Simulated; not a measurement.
# CsI (Pm-3m): phonons and vibrational spectra, part 2 of 2

Aim: the phonons of CsI (Pm-3m) at a cell relaxed beforehand at this level. After the zone centre comes a 4×4×4 q mesh on a 8×8×8 k mesh.

DFT PBEsol, scalar-relativistic, plane waves, PAW; PAW set soft_1.

So far. Step 2 (Zone-centre response): Before it was imposed, the acoustic sum rule was missed by 1.7e-4 eV/Å² and the charge sum rule by 0.0012 e. Small misses are needed for a sound result but don't prove that mesh and cutoff are converged. The lowest optical mode is real, 58.4 cm⁻¹.

## (3) Response at finite wavevector

Stability and thermal properties need the whole zone. Linear response on a 4×4×4 q mesh gives force constants as far as a supercell of that size would, and the tensors from the zone-centre run are typed in so that the long-range dipole term is interpolated apart.

Input file input.yaml:

```yaml
crystal:
  lattice:
    - [4.5070059733, 0.0, 0.0]
    - [0.0, 4.5070059733, 0.0]
    - [0.0, 0.0, 4.5070059733]
  atoms:
    - { symbol: Cs, position: [0.0, 0.0, 0.0] }
    - { symbol: I, position: [0.5, 0.5, 0.5] }
kpoints:
  mp_grid: { grid: [8, 8, 8] }
hamiltonian:
  xc: pbesol
  pseudopotentials: { kind: paw, paw: { folder: soft_1 }, xc_functional: pbe }
scf:
  occupations: { method: fixed }
output:
  eigenvalues: true
phonons:
  method: dfpt
  qmesh: [4, 4, 4]
  temperatures: { t_max: 1000, t_step: 50 }
  qpath:
    path:
      - [[0.0, 0.0, 0.0], [0.0, 0.5, 0.0], [0.5, 0.5, 0.0], [0.0, 0.0, 0.0], [0.5, 0.5, 0.5], [0.0, 0.5, 0.0]]
      - [[0.5, 0.5, 0.5], [0.5, 0.5, 0.0]]
    npoints: 10
  non_analytic_term:
    high_frequency_dielectric_tensor: [[3.4988, 0.0, 0.0], [0.0, 3.4988, 0.0], [0.0, 0.0, 3.4988]]
    born_effective_charges:
      - { species: Cs, tensor: [[1.323, 0.0, 0.0], [0.0, 1.323, 0.0], [0.0, 0.0, 1.323]] }
      - { species: I, tensor: [[-1.323, 0.0, 0.0], [0.0, -1.323, 0.0], [0.0, 0.0, -1.323]] }
    source: "zone-centre run at this cell"
```

Launch:

```bash
$ dft run input.yaml --threads 4 --pin off --max-ram 10240MiB --backend cpu --events-out ev --progress --plain --runs-dir out
```

Numbers of over 12 decimals in the logs are rounded to 6 here.

Output:

```text
[...]
Crystal: 2 atoms, lattice volume = 91.551 Å³
Basis set: ecut = 420 eV, 1791 PW (Γ), exchange–correlation on 64×64×64 points (8 copies of the dense FFT grid, shifted against one another)
Bands: 17, of which v1, the nominal top of the filled ones, is band 13 counted from 1 (12 counted from 0)
Symmetry: 48 space group operations
k-points: 35 of 512
[...]
SCF iter   1: F=—  HF=-13022.597636 eV  |F-HF|=—  |Δ(HF+E_count)|=         —  Δρ=3.71e-2  dr2=3.10e0  ethr=3.10e-3  ⟨swp⟩=4.5  Hψ=2824  notcnv=0  defer=57
[...]
SCF iter  10: F=-13021.401100 eV  HF=-13021.401100 eV  |F-HF|=0.00e0  |Δ(HF+E_count)|=  2.18e-11  Δρ=2.74e-8  dr2=8.55e-13  ethr=1.00e-12  ⟨swp⟩=10.9  Hψ=3995  notcnv=0
SCF 1 converged in 10 iterations: F = -13021.401100 eV  dr2 = 8.55e-13
[...]
NSCF: frozen V_eff on 35 k-points
[...]
DFPT response loops at q = (0, 0, 0) (fractional): preconditioner auto → none (the input reference at scf.mixing.eps_inf says where Resta's filter doesn't serve); β = 0.50; Broyden in place of MSR1
[...]
SCF converged after 10 iterations
Free energy (F): -13021.401100 eV
[...]
Internal energy: -13021.401100 eV  (E = F + TS)
E sigma→0 (E₀):  -13021.401100 eV
Fermi energy:    4.284589 eV
[...]
--- Band table (eV; the first three rows and the last of 35) ---
  k-point 0: bands = [... 9 lower, -2.6874, 4.2055, 4.2055, 4.2055, 8.1298, 8.3179, 8.3179, 12.1379]
  k-point 1: bands = [... 9 lower, -2.6762, 3.8828, 4.1794, 4.1794, 8.4148, 8.4833, 8.7137, 12.0635]
  k-point 2: bands = [... 9 lower, -2.6490, 3.2686, 4.1151, 4.1151, 8.6965, 9.2670, 9.7062, 11.9981]
  k-point 34: bands = [... 9 lower, -2.9747, 2.8578, 2.8578, 2.8578, 11.4849, 11.4849, 11.4849, 12.2995]
--- Phonons (Γ-DFPT): 2 representative perturbations + reference (Σ response iterations 6) ---
  ASR residual: 5.369e-5 → 0.000e0 eV/Å²; symmetrization residual: 3.994e-5 eV/Å²
  ASR residual per site (eV/Å²): 4.97e-5 5.37e-5
  Γ frequencies (cm⁻¹): 0.00 0.00 0.00 58.36 58.36 58.36
--- Phonons (arbitrary-q DFPT): 10 irreducible q on the 4×4×4 mesh ---
  q = [0.0000, 0.0000, 0.0000] (star 1, of the zone-centre solve; hermiticity 9.82e-5, symmetrization 2.15e-10): -0.00 -0.00 0.00 58.36 58.36 58.36
  q = [0.0000, 0.0000, 0.2500] (star 6, 4 solved perturbations in 640 linear systems a pass and spin channel, the states on 200 of 512 k-point pairs; hermiticity 1.88e-6, symmetrization 1.25e-11): 22.16 22.16 39.78 53.94 53.94 82.63
[...]
q = [0.0000, 0.2500, -0.5000] (star 12, 6 solved perturbations on 200 of 512 k-point pairs; hermiticity 4.00e-5, symmetrization 1.02e-8): 37.01 42.19 42.48 47.63 63.77 65.54
[...]
sum rule: each row above includes the acoustic sum rule's correction from the zone centre's row sums; it moved no ω² by more than (0.34 cm⁻¹)²
  mesh force constants: q→R imaginary residual 1.89e-18; ASR residual 5.369e-5 → 0.000e0 eV/Å²; symmetrization residual 1.110e-15 eV/Å²
  interpolated dispersion: 63 rows × 6 modes
  density of states and harmonic sums: on the 16×16×16 q-mesh, interpolated from the force constants of a 4×4×4 supercell (with the dipole–dipole term of supplied tensors)
  largest difference from the sums on the solved wave vectors: F 1.60e-2 eV, S 2.00e-5 and C_V 3.98e-6 eV/K
  zero-point energy: 0.018471 eV/cell   skipped modes (ω ≤ 0): 3   left out of the sums: 1.22e-4 of the cell's modes: C_V's classical limit lies that fraction below 3 k_B per atom; for a crystal, a wire or a layer, F and S can be off by more, and a phonons.interpolated_qmesh denser along its periods is the remedy for the sampling
```

Run time: 3.5 min. Hardware: 4 threads of Arm Neoverse V1, shared host; peak memory 1.5 GiB.

Numbers from this step:

```yaml
sum_rule_residual_before_enforcement: 5.37e-5 eV/Å²
lowest_frequency_on_the_path: 0 cm⁻¹
highest_frequency_on_the_path_or_at_a_solved_wavevector: 86.9 cm⁻¹
mean_frequency: 49.7 cm⁻¹
debye_temperature_second_moment: 95 K
logarithmic_mean_frequency: 47.7 cm⁻¹
lowest_mode_on_the_q_mesh_acoustic_modes_at_gamma_apart: 22.16 cm⁻¹
zero_point_energy_per_atom: 9.24 meV
heat_capacity_at_300_k: 24.82 J/(mol atoms K)
vibrational_entropy_at_300_k: 61.82 J/(mol atoms K)
```

Frequencies (cm⁻¹) solved at each irreducible wavevector; negative means imaginary. Frequencies by wavevector, by row:

```
q in reciprocal lattice units  star  mode 1  mode 2  mode 3  mode 4  mode 5  mode 6
                        0 0 0     1       0       0       0    58.4    58.4    58.4
                     0 0 0.25     6    22.2    22.2    39.8    53.9    53.9    82.6
                     0 0 -0.5     3    38.3    38.3    43.9    43.9    67.3    68.3
                  0 0.25 0.25    12    27.8    30.5      50      50    62.8    68.4
                  0 0.25 -0.5    12      37    42.2    42.5    47.6    63.8    65.5
                  0 -0.5 -0.5     3    35.7    40.3    40.7    40.7    66.8    66.8
               0.25 0.25 0.25     8    36.6    36.6    51.9    59.3    59.3    59.4
               0.25 0.25 -0.5    12    41.5    45.6    45.7    52.4    60.6    63.5
               0.25 -0.5 -0.5     6    44.9    45.1    45.1    51.7    63.9    63.9
               -0.5 -0.5 -0.5     1    51.9    51.9    51.9    58.7    58.7    58.7
```

Interpolated from a 4×4×4 q mesh, with the LO-TO term (at Γ the limit along the path; where Γ stands inside the path, tables give the limit on arrival). The phonon branches at the labelled points (cm⁻¹):

```
    point  branch 1  branch 2  branch 3  branch 4  branch 5  branch 6
        Γ         0         0         0        58        58        87
        X        38        38        44        44        67        68
        M        36        40        41        41        67        67
        Γ         0         0         0        58        58        87
        R        52        52        52        59        59        59
        X        38        38        44        44        67        68
jump to R        52        52        52        59        59        59
        M        36        40        41        41        67        67
```

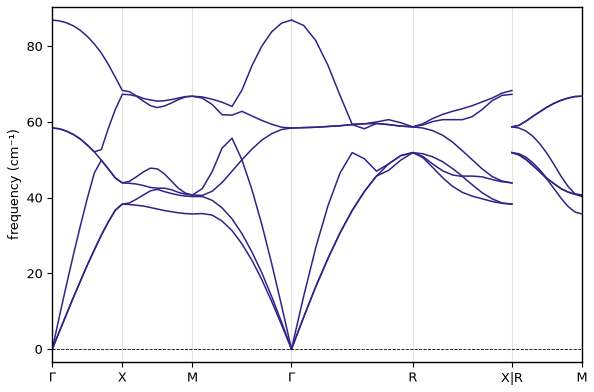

Phonon branches along the path.

Tetrahedra on a 16×16×16 mesh, mean over bins of 1 cm-1. Interpolated from a 4×4×4 q mesh. The phonon density of states by wavenumber; read off at these points:

```
wavenumber (cm⁻¹)  phonon density of states (1/cm⁻¹/cell)
              5.0                                  4.7e-4
             10.0                                 0.00304
             15.0                                 0.00801
             20.0                                  0.0159
             25.0                                  0.0287
             30.0                                  0.0501
             35.0                                   0.102
             36.5                                   0.157
             40.0                                   0.138
             45.0                                   0.179
             47.5                                   0.200
             50.0                                   0.152
             55.0                                   0.117
             60.0                                   0.173
             65.0                                   0.200
             70.0                                  0.0309
             75.0                                  0.0191
             80.0                                  0.0127
             85.0                                 0.00560
```

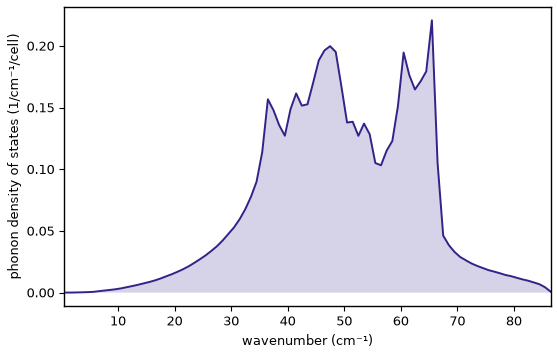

Phonon density of states against wavenumber.

The partial phonon density of states has structure finer than the step of the table below, so its rows give means over 5 cm⁻¹, whole bins alone (the curve runs from -10 to 99.1 cm⁻¹). Peaks (cm⁻¹: height): Cs 38.7: 0.102, 62.7: 0.0658; I 46.9: 0.0955, 62.7: 0.107.

Phonopy on the run's constants, 13x13x13 mesh, Gaussian sigma 2.0 cm-1. Interpolated from a 4×4×4 q mesh. The partial phonon density of states by wavenumber; means over each step; values in 1/cm⁻¹/cell:

```
wavenumber (cm⁻¹)       Cs        I
               -5   1.4e-5   1.3e-5
                0   1.2e-4   1.1e-4
                5   4.5e-4   4.2e-4
               10  0.00182  0.00170
               15  0.00467  0.00422
               20  0.00891  0.00759
               25   0.0165   0.0129
               30   0.0323   0.0209
               35   0.0742   0.0298
               40   0.0988   0.0484
               45   0.0861   0.0864
               50   0.0742   0.0840
               55   0.0545   0.0724
               60   0.0569   0.0946
               65   0.0541   0.0906
               70   0.0179   0.0257
               75  0.00935   0.0104
               80  0.00615  0.00653
               85  0.00277  0.00290
               90   2.2e-4   2.3e-4
               95   4.0e-7   4.0e-7
```

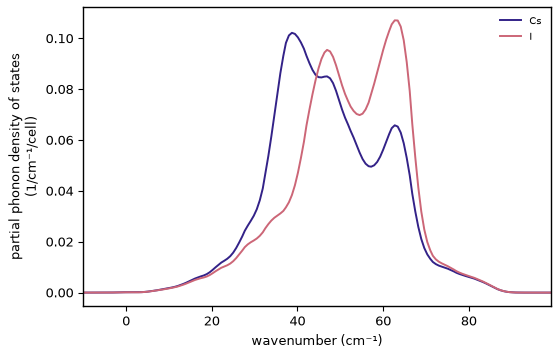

Partial phonon density of states, plotted against wavenumber.

Second derivatives of the energy by pair, one row for each kind of neighbour of each atom listed. Each entry sums the pair over the periodic images of the supercell that the q mesh stands for, and in a polar crystal it holds the long-range dipole part too. Force constants by pair, by row:

```
atom  neighbour  distance (Å)  third of the trace (eV/Å²)  along the pair's line (eV/Å²)
 Cs1     itself             0                       1.175                              –
 Cs1          I         3.903                     -0.1337                        -0.2607
 Cs1         Cs         4.507                     -0.0098                        -0.2099
 Cs1         Cs         6.374                    -9.00e-4                        -0.0532
 Cs1          I         7.474                      0.0036                         0.0379
  I2     itself             0                       1.331                              –
  I2         Cs         3.903                     -0.1337                        -0.2607
  I2          I         4.507                      -0.035                        -0.2154
  I2          I         6.374                    -5.00e-4                         -0.044
  I2         Cs         7.474                      0.0036                         0.0379
```

Harmonic thermodynamic functions per atom, from the density of states. Interpolated from a 4×4×4 q mesh. Thermodynamic functions, by row:

```
T (K)  F_vib (meV/atom)  S (J/mol-atom/K)  C_V (J/mol-atom/K)
    0              9.24                 0                   0
   50              5.23              19.2               20.95
  100             -9.17             34.91               23.84
  200            -55.05             51.78               24.66
  300            -114.3             61.82               24.82
  400            -182.2             68.97               24.87
  500            -256.7             74.52               24.89
  600            -336.3             79.06               24.91
  700            -420.3              82.9               24.92
  800              -508             86.22               24.92
  900            -598.9             89.16               24.93
 1000            -692.7             91.79               24.93
```

Harmonic mean-square displacement, third of the trace. Interpolated from a 4×4×4 q mesh. Mean square displacements, by row:

```
T (K)  Cs1 U_eq (Å²)  I2 U_eq (Å²)
    0        0.00295        0.0028
  100        0.01131       0.00997
  300        0.03313       0.02907
  600         0.0661       0.05797
```

Symmetry leaves 10 wavevectors to solve. The lowest mode among them, the acoustic zeros apart, lies at q = (0, 0, 0.25) and is real, 22.2 cm⁻¹.

## (4) Summary of results

| Item | Value |
| --- | --- |
| space group (within 0.01 Å) | Pm-3m |
| volume per atom | 45.8 Å³ |
| gap on the k-mesh | 3.85 eV |
| highest optical mode at the zone centre (no LO-TO term) | 58.4 cm⁻¹ |
| top of the zone-centre spectrum with the field | 86.9 cm⁻¹ |
| lowest optical zone-centre mode | 58.4 cm⁻¹ |
| mean high-frequency dielectric constant | 3.50 |
| mean static dielectric constant | 7.75 |
| largest Born charge (third of the trace) | 1.32 e |
| lowest mode on the q mesh (acoustic modes at Γ apart) | 22.2 cm⁻¹ |
| highest frequency on the path or at a solved wavevector | 86.9 cm⁻¹ |
| zero-point energy per atom | 9.24 meV |
| heat capacity at 300 K | 24.8 J/(mol atoms K) |
| vibrational entropy at 300 K | 61.8 J/(mol atoms K) |
| Debye temperature (second moment) | 95 K |
| imaginary modes on the 4×4×4 q mesh | none |

The structure is a minimum as far as tested: no mode is imaginary at the 10 irreducible wavevectors of the 4×4×4 mesh, and the softest away from the acoustic zeros lies at 22 cm⁻¹. Without the field, the optical modes at Γ form one degenerate level at 58 cm⁻¹. With the macroscopic field of the longitudinal modes the top of the zone-centre spectrum lies at 87 cm⁻¹, against 58 cm⁻¹ without it. Lattice motion raises the mean dielectric constant from 3.499 to 7.754. The strongest infrared line is at 58 cm⁻¹. No mode is Raman active to first order. Spin-orbit coupling is left out, which can matter for the heavy elements here. The PAW files were made for PBE and serve the other functionals too. These are harmonic frequencies at zero temperature: anharmonic shifts, linewidths and thermal expansion are left out.

[Logs are printed without paths, hosts, clocks, repeated set-up lines and the standing remarks that a program may print on its own settings, such as how far it seeks lower states.]

[Hosts, paths, dates, database ids (printed as entryN), source tags and the programs' standing remarks are cut or masked in the printed files.]
